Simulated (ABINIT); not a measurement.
# A GW chain in ABINIT: BeS (F-43m), part 2 of 3

Wanted: ground state, empty states, screening and self-energy for BeS (F-43m).

ABINIT 10.8.3.22 (patched build); PBE and many-body steps on it, plane waves. Known limits of the many-body steps: not at the basis limit; coarse k mesh.

So far. Step 2 (Ground state): The gap is indirect, with the least direct gap 2.55 eV higher.

The database entry behind the starting cell differs from later determinations by our own check (0.1 to 0.3 % short, probably kX units), so it need not match the best structure at ambient conditions.

## Step 3: Bands along the symmetry lines

Level of this step: DFT, PBE, plane waves, norm-conserving pseudopotentials (ABINIT).

The cheap functional maps the bands first; the places of the edges decide which points the dearer methods must see.

Input file run.abi:

```
acell 3*1.0 Angstrom
rprim 
  0.000000000000 2.425000000000 2.425000000000
  2.425000000000 0.000000000000 2.425000000000
  2.425000000000 2.425000000000 -0.000000000000
ntypat 2
znucl 4 16
natom 2
typat 1 2
xred 
  0.000000000000 0.000000000000 0.000000000000
  0.250000000000 0.250000000000 0.250000000000
pp_dirpath "pseudos"
pseudos "Be.upf, S.upf"
ecut 38
iscf -2
irdden 1
kptopt 0
nkpt 50
kpt 
  0.00000000 0.00000000 0.00000000
  -0.06250000 -0.06250000 0.00000000
  -0.12500000 -0.12500000 0.00000000
  -0.18750000 -0.18750000 0.00000000
  -0.25000000 -0.25000000 0.00000000
  -0.31250000 -0.31250000 0.00000000
  -0.37500000 -0.37500000 0.00000000
  -0.43750000 -0.43750000 0.00000000
  -0.50000000 -0.50000000 0.00000000
  -0.48437500 -0.48437500 0.03125000
  -0.46875000 -0.46875000 0.06250000
  -0.45312500 -0.45312500 0.09375000
  -0.43750000 -0.43750000 0.12500000
  -0.42187500 -0.42187500 0.15625000
  -0.40625000 -0.40625000 0.18750000
  -0.39062500 -0.39062500 0.21875000
  -0.37500000 -0.37500000 0.25000000
  -0.37500000 0.00000000 0.37500000
  -0.32812500 0.00000000 0.32812500
  -0.28125000 0.00000000 0.28125000
  -0.23437500 0.00000000 0.23437500
  -0.18750000 0.00000000 0.18750000
  -0.14062500 0.00000000 0.14062500
  -0.09375000 0.00000000 0.09375000
  -0.04687500 0.00000000 0.04687500
  0.00000000 0.00000000 0.00000000
  0.00000000 0.00000000 0.06250000
  0.00000000 0.00000000 0.12500000
  0.00000000 0.00000000 0.18750000
  0.00000000 0.00000000 0.25000000
  0.00000000 0.00000000 0.31250000
  0.00000000 0.00000000 0.37500000
  0.00000000 0.00000000 0.43750000
  -0.00000000 -0.00000000 0.50000000
  -0.06250000 -0.03125000 0.46875000
  -0.12500000 -0.06250000 0.43750000
  -0.18750000 -0.09375000 0.40625000
  -0.25000000 -0.12500000 0.37500000
  -0.31250000 -0.15625000 0.34375000
  -0.37500000 -0.18750000 0.31250000
  -0.43750000 -0.21875000 0.28125000
  -0.50000000 -0.25000000 0.25000000
  -0.50000000 -0.28125000 0.21875000
  -0.50000000 -0.31250000 0.18750000
  -0.50000000 -0.34375000 0.15625000
  -0.50000000 -0.37500000 0.12500000
  -0.50000000 -0.40625000 0.09375000
  -0.50000000 -0.43750000 0.06250000
  -0.50000000 -0.46875000 0.03125000
  -0.50000000 -0.50000000 0.00000000
istwfk *1
nband 12
nbdbuf 2
tolwfr 1e-08
nstep 40
prtwf 0
prtvol 0
indata_prefix "in"
outdata_prefix "out"
tmpdata_prefix "tmp"
```

Command:

```bash
abinit run.abi > log
```

Numbers of over 12 decimals in the logs are rounded to 6 here.

The log of the run:

```text
.Version 10.8.3.22 of ABINIT. v10.8.2 released Aug 2026.

 Symmetries : space group F-4 3 m (#216); Bravais cF (face-center cubic)
[... echo of the input left out ...]
== DATASET  1 ==================================================================
-   mpi_nproc: 1, omp_nthreads: -1 (-1 if OMP is not activated)

--- !DatasetInfo
iteration_state: {dtset: 1, }
dimensions: {natom: 2, nkpt: 50, mband: 12, nsppol: 1, nspinor: 1, nspden: 1, mpw: 2180, }
cutoff_energies: {ecut:  38.0, pawecutdg:  -1.0, }
electrons: {nelect:   1.00000000E+01, charge:   0.00000000E+00, occopt:   1.00000000E+00, tsmear:   1.00000000E-02, }

 Real(R)+Recip(G) space primitive vectors, cartesian coordinates (Bohr,Bohr^-1):
 R(1)=  0.0000000  4.5825859  4.5825859  G(1)= -0.1091087  0.1091087  0.1091087
 R(2)=  4.5825859  0.0000000  4.5825859  G(2)=  0.1091087 -0.1091087  0.1091087
 R(3)=  4.5825859  4.5825859  0.0000000  G(3)=  0.1091087  0.1091087 -0.1091087
 Unit cell volume ucvol=  1.9246946E+02 bohr^3
 Angles (23,13,12)=  6.00000000E+01  6.00000000E+01  6.00000000E+01 degrees

 getcut: wavevector=  0.0000  0.0000  0.0000  ngfft=  36  36  36
         ecut(hartree)=     38.000   => boxcut(ratio)=   2.00180

--- Pseudopotential description ------------------------------------------------
- Be Generated using ONCVPSP code by D. R. Hamann
-  4.00000   4.00000  171031                  znucl, zion, pspdat
12 -101130 1 -1 1358                          pspcod,pspxc,lmax,lloc,mmax
     nproj     2     2     0
  pspatm : epsatm=    3.09777737
         --- l  ekb(1:nproj) -->
             0   -6.963791   -2.566656
             1   -2.597416   -0.573818
 pspatm: atomic psp has been read  and splines computed

- S Generated using ONCVPSP code by D. R. Hamann
- 16.00000   6.00000  171031                  znucl, zion, pspdat
12 -101130 2 -1 1146                          pspcod,pspxc,lmax,lloc,mmax
     nproj     2     2     2
  pspatm : epsatm=    9.01821529
         --- l  ekb(1:nproj) -->
             0    6.763951    0.574108
[...]
pspatm: atomic psp has been read  and splines computed

--------------------------------------------------------------------------------

================================================================================
 prteigrs : about to open file out_EIG
 Non-SCF case, kpt    1 (  0.00000  0.00000  0.00000), residuals and eigenvalues=
  5.03E-09  3.05E-09  1.37E-09  4.81E-09  6.29E-09  1.76E-09  2.63E-09  4.09E-09
  2.33E-09  4.48E-09  5.33E-09  1.71E-06
 -3.4963E+00 -3.6259E-01  1.4045E-01  1.4045E-01  1.4045E-01  3.4860E-01
  3.4860E-01  3.4860E-01  3.5691E-01  6.0540E-01  6.0540E-01  6.8921E-01
 Non-SCF case, kpt    2 ( -0.06250 -0.06250  0.00000), residuals and eigenvalues=
  2.80E-09  7.91E-09  3.81E-09  9.03E-09  9.62E-09  9.61E-09  3.35E-09  6.05E-09
  1.96E-09  4.30E-09  9.13E-09  4.83E-07
 -3.4963E+00 -3.6040E-01  1.3025E-01  1.3428E-01  1.3428E-01  3.4211E-01
[...]
Non-SCF case, kpt    3 ( -0.12500 -0.12500  0.00000), residuals and eigenvalues=
  7.04E-09  1.85E-09  4.99E-09  3.28E-09  4.45E-09  2.59E-09  2.36E-09  3.84E-09
  2.06E-09  4.54E-09  9.82E-09  1.06E-06
[...]
Non-SCF case, kpt   49 ( -0.50000 -0.46875  0.03125), residuals and eigenvalues=
[...]
Non-SCF case, kpt   50 ( -0.50000 -0.50000  0.00000), residuals and eigenvalues=
[...]
-3.4963E+00 -2.8364E-01 -4.3696E-02  4.3492E-02  4.3492E-02  2.5487E-01
  3.2119E-01  6.0865E-01  6.0865E-01  7.1239E-01  7.2915E-01  7.5343E-01

--- !ResultsGS
iteration_state: {dtset: 1, }
comment   : Summary of ground state results
lattice_vectors:
- [  0.0000000,   4.5825859,   4.5825859, ]
- [  4.5825859,   0.0000000,   4.5825859, ]
- [  4.5825859,   4.5825859,  -0.0000000, ]
lattice_lengths: [   6.48076,    6.48076,    6.48076, ]
lattice_angles: [ 60.000,  60.000,  60.000, ] # degrees, (23, 13, 12)
lattice_volume:   1.9246946E+02
convergence: {deltae:  0.000E+00, res2:  0.000E+00, residm:  9.989E-09, diffor:  0.000E+00, }
etotal    :  -2.50699179E+01
entropy   :   0.00000000E+00
fermie    :   1.40452550E-01
cartesian_stress_tensor: null
pressure_GPa: null
xred      :
- [  0.0000E+00,   0.0000E+00,   0.0000E+00, Be]
- [  2.5000E-01,   2.5000E-01,   2.5000E-01,  S]
cartesian_forces: null
force_length_stats: {min: null, max: null, mean: null, }

 Integrated electronic density in atomic spheres:
 ------------------------------------------------
 Atom  Sphere_radius  Integrated_density
[...]
================================================================================

 ----iterations are completed or convergence reached----

 Mean square residual over all n,k,spin=   46.529E-10; max=  99.888E-10
 reduced coordinates (array xred) for    2 atoms
       0.000000000000      0.000000000000      0.000000000000
       0.250000000000      0.250000000000      0.250000000000

 cartesian coordinates (angstrom) at end:
[...]
length scales=  1.889726125908  1.889726125908  1.889726125908 bohr
              =  1.000000000000  1.000000000000  1.000000000000 angstroms
 prteigrs : about to open file out_EIG
 Eigenvalues (hartree) for nkpt=  50  k points:
 kpt#   1, nband= 12, wtk=  1.00000, kpt=  0.0000  0.0000  0.0000 (reduced coord)
[...]
kpt#   2, nband= 12, wtk=  1.00000, kpt= -0.0625 -0.0625  0.0000 (reduced coord)
[...]
kpt#   3, nband= 12, wtk=  1.00000, kpt= -0.1250 -0.1250  0.0000 (reduced coord)
[...]
kpt#  49, nband= 12, wtk=  1.00000, kpt= -0.5000 -0.4687  0.0313 (reduced coord)
  -3.49633   -0.28357   -0.04313    0.04219    0.04231    0.25804    0.32376    0.60522
   0.60548    0.70512    0.71640    0.75108
 kpt#  50, nband= 12, wtk=  1.00000, kpt= -0.5000 -0.5000  0.0000 (reduced coord)
  -3.49633   -0.28364   -0.04370    0.04349    0.04349    0.25487    0.32119    0.60865
   0.60865    0.71239    0.72915    0.75343

== END DATASET(S) ==============================================================
================================================================================

 -outvars: echo values of variables after computation  --------
            nband          12
             nkpt          50
          spgroup         216
 [... the other variables as echoed above ...]

 Calculation completed.
```

Numbers from this step:

* gap: 3.114 eV
* k of the valence top: 0, 0, 0
* k of the conduction bottom: -0.5, -0.5, 0
* least direct gap: 5.655 eV

The gap is 3.114 eV, as in the run before at this level.

Electronic bands along the path, in eV, zero at the top of the highest filled band; v1 is the highest filled band, c1 the lowest empty one:

| point | v4 | v3 | v2 | v1 | c1 | c2 | c3 | c4 |
| --- | --- | --- | --- | --- | --- | --- | --- | --- |
| Γ | -13.69 | 0.00 | 0.00 | 0.00 | 5.66 | 5.66 | 5.66 | 5.89 |
| X | -11.54 | -5.01 | -2.64 | -2.64 | 3.11 | 4.92 | 12.74 | 12.74 |
| U | -11.55 | -4.55 | -4.09 | -2.19 | 4.36 | 7.50 | 10.53 | 11.34 |
| jump to K | -11.55 | -4.55 | -4.09 | -2.19 | 4.36 | 7.50 | 10.53 | 11.34 |
| Γ | -13.69 | 0.00 | 0.00 | 0.00 | 5.66 | 5.66 | 5.66 | 5.89 |
| L | -12.08 | -5.78 | -1.03 | -1.03 | 5.48 | 6.55 | 6.55 | 11.22 |
| W | -11.49 | -4.24 | -3.86 | -3.34 | 6.46 | 8.08 | 8.44 | 8.84 |
| X | -11.54 | -5.01 | -2.64 | -2.64 | 3.11 | 4.92 | 12.74 | 12.74 |

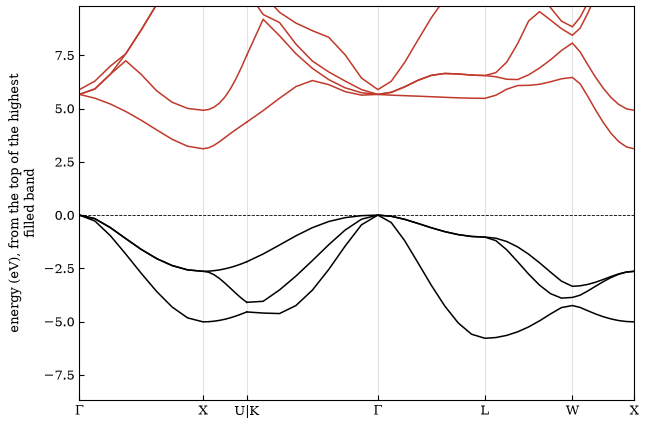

Electronic bands along the path; lines of filled and empty bands in two colours.

## Step 4: Empty states on the mesh, 4×4×4 mesh, 34 bands

The sums over transitions need many empty states on a uniform mesh; this step solves for them.

Input file run.abi:

```
acell 3*1.0 Angstrom
rprim 
  0.000000000000 2.425000000000 2.425000000000
  2.425000000000 0.000000000000 2.425000000000
  2.425000000000 2.425000000000 -0.000000000000
ntypat 2
znucl 4 16
natom 2
typat 1 2
xred 
  0.000000000000 0.000000000000 0.000000000000
  0.250000000000 0.250000000000 0.250000000000
pp_dirpath "pseudos"
pseudos "Be.upf, S.upf"
ecut 38
ngkpt 4 4 4
nshiftk 1
shiftk 0 0 0
kptopt 1
chksymbreak 0
iscf -2
irdden 1
istwfk *1
nband 34
nbdbuf 4
tolwfr 1e-09
nstep 60
prtvol 0
indata_prefix "in"
outdata_prefix "out"
tmpdata_prefix "tmp"
```

Command:

```bash
abinit run.abi > log
```

The log of the run:

```text
.Version 10.8.3.22 of ABINIT. v10.8.2 released Aug 2026.

 Symmetries : space group F-4 3 m (#216); Bravais cF (face-center cubic)
[... echo of the input left out ...]
== DATASET  1 ==================================================================
-   mpi_nproc: 1, omp_nthreads: -1 (-1 if OMP is not activated)

--- !DatasetInfo
iteration_state: {dtset: 1, }
dimensions: {natom: 2, nkpt: 8, mband: 34, nsppol: 1, nspinor: 1, nspden: 1, mpw: 2180, }
cutoff_energies: {ecut:  38.0, pawecutdg:  -1.0, }
electrons: {nelect:   1.00000000E+01, charge:   0.00000000E+00, occopt:   1.00000000E+00, tsmear:   1.00000000E-02, }

 Real(R)+Recip(G) space primitive vectors, cartesian coordinates (Bohr,Bohr^-1):
 R(1)=  0.0000000  4.5825859  4.5825859  G(1)= -0.1091087  0.1091087  0.1091087
 R(2)=  4.5825859  0.0000000  4.5825859  G(2)=  0.1091087 -0.1091087  0.1091087
 R(3)=  4.5825859  4.5825859  0.0000000  G(3)=  0.1091087  0.1091087 -0.1091087
 Unit cell volume ucvol=  1.9246946E+02 bohr^3
 Angles (23,13,12)=  6.00000000E+01  6.00000000E+01  6.00000000E+01 degrees

 getcut: wavevector=  0.0000  0.0000  0.0000  ngfft=  36  36  36
         ecut(hartree)=     38.000   => boxcut(ratio)=   2.00180

--- Pseudopotential description ------------------------------------------------
- Be Generated using ONCVPSP code by D. R. Hamann
-  4.00000   4.00000  171031                  znucl, zion, pspdat
12 -101130 1 -1 1358                          pspcod,pspxc,lmax,lloc,mmax
     nproj     2     2     0
  pspatm : epsatm=    3.09777737
         --- l  ekb(1:nproj) -->
             0   -6.963791   -2.566656
             1   -2.597416   -0.573818
 pspatm: atomic psp has been read  and splines computed

- S Generated using ONCVPSP code by D. R. Hamann
- 16.00000   6.00000  171031                  znucl, zion, pspdat
12 -101130 2 -1 1146                          pspcod,pspxc,lmax,lloc,mmax
     nproj     2     2     2
  pspatm : epsatm=    9.01821529
         --- l  ekb(1:nproj) -->
             0    6.763951    0.574108
[...]
pspatm: atomic psp has been read  and splines computed

--------------------------------------------------------------------------------

================================================================================
 prteigrs : about to open file out_EIG
 Non-SCF case, kpt    1 (  0.00000  0.00000  0.00000), residuals and eigenvalues=
  7.65E-11  2.41E-10  1.14E-10  2.73E-10  5.32E-10  1.10E-10  1.85E-10  3.68E-10
  9.60E-11  1.27E-10  4.64E-10  4.06E-10  6.55E-11  5.51E-10  9.03E-10  1.07E-10
  1.80E-10  3.19E-10  7.08E-10  1.03E-10  1.01E-10  4.79E-10  3.46E-10  4.84E-10
[...]
1.24E-08  3.25E-10
 -3.4963E+00 -3.6259E-01  1.4045E-01  1.4045E-01  1.4045E-01  3.4860E-01
  3.4860E-01  3.4860E-01  3.5691E-01  6.0540E-01  6.0540E-01  6.8921E-01
  7.4886E-01  7.4886E-01  7.4886E-01  9.3957E-01  1.1893E+00  1.1893E+00
  1.1893E+00  1.3611E+00  1.3611E+00  1.3611E+00  1.4033E+00  1.4033E+00
  1.6207E+00  1.6207E+00  1.6207E+00  1.9593E+00  1.9593E+00  1.9593E+00
  1.9681E+00  1.9715E+00  1.9715E+00  2.0288E+00
 prteigrs : prtvol=0 or 1, do not print more k-points.

--- !ResultsGS
iteration_state: {dtset: 1, }
comment   : Summary of ground state results
lattice_vectors:
- [  0.0000000,   4.5825859,   4.5825859, ]
- [  4.5825859,   0.0000000,   4.5825859, ]
- [  4.5825859,   4.5825859,  -0.0000000, ]
lattice_lengths: [   6.48076,    6.48076,    6.48076, ]
lattice_angles: [ 60.000,  60.000,  60.000, ] # degrees, (23, 13, 12)
lattice_volume:   1.9246946E+02
convergence: {deltae:  0.000E+00, res2:  0.000E+00, residm:  9.980E-10, diffor:  0.000E+00, }
etotal    :  -2.50699179E+01
entropy   :   0.00000000E+00
fermie    :   1.40452550E-01
cartesian_stress_tensor: null
pressure_GPa: null
xred      :
- [  0.0000E+00,   0.0000E+00,   0.0000E+00, Be]
- [  2.5000E-01,   2.5000E-01,   2.5000E-01,  S]
cartesian_forces: null
force_length_stats: {min: null, max: null, mean: null, }

 Integrated electronic density in atomic spheres:
 ------------------------------------------------
 Atom  Sphere_radius  Integrated_density
[...]
================================================================================

 ----iterations are completed or convergence reached----

 Mean square residual over all n,k,spin=   40.295E-11; max=  99.797E-11
 reduced coordinates (array xred) for    2 atoms
       0.000000000000      0.000000000000      0.000000000000
       0.250000000000      0.250000000000      0.250000000000

 cartesian coordinates (angstrom) at end:
    1      0.000000     0.000000     0.000000
    2      1.212500     1.212500     1.212500
 length scales=  1.889726125908  1.889726125908  1.889726125908 bohr
              =  1.000000000000  1.000000000000  1.000000000000 angstroms
 prteigrs : about to open file out_EIG
 Eigenvalues (hartree) for nkpt=   8  k points:
 kpt#   1, nband= 34, wtk=  0.01563, kpt=  0.0000  0.0000  0.0000 (reduced coord)
[...]
1.18935    1.18935    1.18935    1.36106    1.36106    1.36106    1.40327    1.40327
   1.62066    1.62066    1.62066    1.95925    1.95925    1.95925    1.96813    1.97148
   1.97148    2.02882
 prteigrs : prtvol=0 or 1, do not print more k-points.

== END DATASET(S) ==============================================================
================================================================================

 -outvars: echo values of variables after computation  --------
            nband          34
             nkpt           8
          spgroup         216
 [... the other variables as echoed above ...]

 Calculation completed.
```

Numbers from this step:

* gap: 3.114 eV
* k of the valence top: 0, 0, 0
* k of the conduction bottom: 0.5, 0.5, 0
* least direct gap: 5.664 eV
* k points computed: 8
* lowest point of the top converged band, above the valence top: 42.64 eV

On this mesh the gap is 3.114 eV.

## Step 5: Screening, 4×4×4 mesh, 30 bands, screening to 119.7 eV

The RPA dielectric matrix is built and inverted for each q.

This step: RPA screening on PBE, plane waves, norm-conserving pseudopotentials.

run.abi, as its differences from that of step 4:

```diff
@@ -20,10 +20,11 @@
 chksymbreak 0
-iscf -2
-irdden 1
 istwfk *1
-nband 34
-nbdbuf 4
-tolwfr 1e-09
-nstep 60
-prtvol 0
+occopt 1
+irdwfk 1
+optdriver 3
+nband 30
+ecuteps 4.4
+inclvkb 2
+awtr 1
+symchi 1
 indata_prefix "in"
```

Command:

```bash
abinit run.abi > log
```

The log of the run:

```text
.Version 10.8.3.22 of ABINIT. v10.8.2 released Aug 2026.

 Symmetries : space group F-4 3 m (#216); Bravais cF (face-center cubic)
[... echo of the input left out ...]
== DATASET  1 ==================================================================
-   mpi_nproc: 1, omp_nthreads: -1 (-1 if OMP is not activated)

--- !DatasetInfo
iteration_state: {dtset: 1, }
dimensions: {natom: 2, nkpt: 8, mband: 30, nsppol: 1, nspinor: 1, nspden: 1, mpw: 2180, }
cutoff_energies: {ecut:  38.0, pawecutdg:  -1.0, }
electrons: {nelect:   1.00000000E+01, charge:   0.00000000E+00, occopt:   1.00000000E+00, tsmear:   1.00000000E-02, }

 SCREENING: Calculation of the susceptibility and dielectric matrices

 Based on a program developped by R.W. Godby, V. Olevano, G. Onida, and L. Reining.
 Incorporated in ABINIT by V. Olevano, G.-M. Rignanese, and M. Torrent.
.Using double precision arithmetic ; gwpc =  8

[... cell and pseudopotentials left out ...]
--------------------------------------------------------------------------------

 ==== K-mesh for the wavefunctions ====
 Number of points in the irreducible wedge :     8
[... list of points left out ...]
 Together with 24 symmetry operations and time-reversal symmetry
 yields    64 points in the full Brillouin Zone.

 ==== Q-mesh for the screening function ====
 Number of points in the irreducible wedge :     8
[... list of points left out ...]
 Together with 24 symmetry operations and time-reversal symmetry
 yields    64 points in the full Brillouin Zone.

 setmesh: FFT mesh size selected  =    24x   24x   24
          total number of points  =        13824

 vcoul_init : cutoff-mode = AUXILIARY_FUNCTION
 q-points for optical limit:   1
     1)      0.000010    0.000020    0.000030

- screening: taking advantage of time-reversal symmetry
- Maximum band index for partially occupied states nbvw = 5
- Remaining bands to be divided among processors   nbcw = 25
- Number of bands treated by each node ~25

 Number of electrons calculated from density =   10.0000; Expected =   10.0000
 average of density, n =  0.051956
 r_s =    1.6625
 omega_plasma =   21.9874 [eV]

 calculating chi0 at frequencies [eV] :
  1    0.000000E+00    0.000000E+00
  2    0.000000E+00    2.198744E+01

--------------------------------------------------------------------------------
  q-point number  1        q = ( 0.000000, 0.000000, 0.000000) [r.l.u.]
--------------------------------------------------------------------------------
[... chi0 elements left out ...]
 For q-point:  0.000010 0.000020 0.000030
  dielectric constant =   5.7336
  dielectric constant without local fields =   6.6322

  Average fulfillment of the sum rule on Im[epsilon] for q-point    1 :     53.85  [%]
[... wings left out ...]
  q-point number  2        q = ( 0.250000, 0.000000, 0.000000) [r.l.u.]
--------------------------------------------------------------------------------
[... chi0 elements left out ...]
  Average fulfillment of the sum rule on Im[epsilon] for q-point    2 :     71.49  [%]

 [... 6 further q-points ...]
```

Numbers from this step:

```
ε∞ with local fields, on this mesh, along the program's q direction : 5.734
the same without local fields                                       : 6.632
plasma frequency                                                    : 21.99 eV
plane waves in the screening matrix                                 : 65
```

Local fields lower ε∞ by 14 %. On a Γ-centred mesh this coarse the value itself is usually too large, while a short band sum pulls it down.

(Continued in part 3 of 3.)

[Paths, hosts, dates, memory and timing lines, banners, echoed tables and standing remarks are left out of the program output.]

[Logs are printed without paths, hosts, clocks, repeated set-up lines and the standing remarks that a program may print on its own settings, such as how far it seeks lower states.]

[Runs of the session that timed out or met a known fault of the program may be left out.]

[Hosts, paths, dates, database ids (printed as entryN), source tags and the programs' standing remarks are cut or masked in the printed files.]

[G0W0 gaps are taken among the corrected bands and points alone; a level outside them can change the order at an edge.]

[Where the unnamed code stands beside ABINIT at settings called matched, ABINIT's density can come from a denser mesh and the files from another edition; pairs whose starting gaps differed by over 0.03 eV were left out, so agreement reads better than it is.]
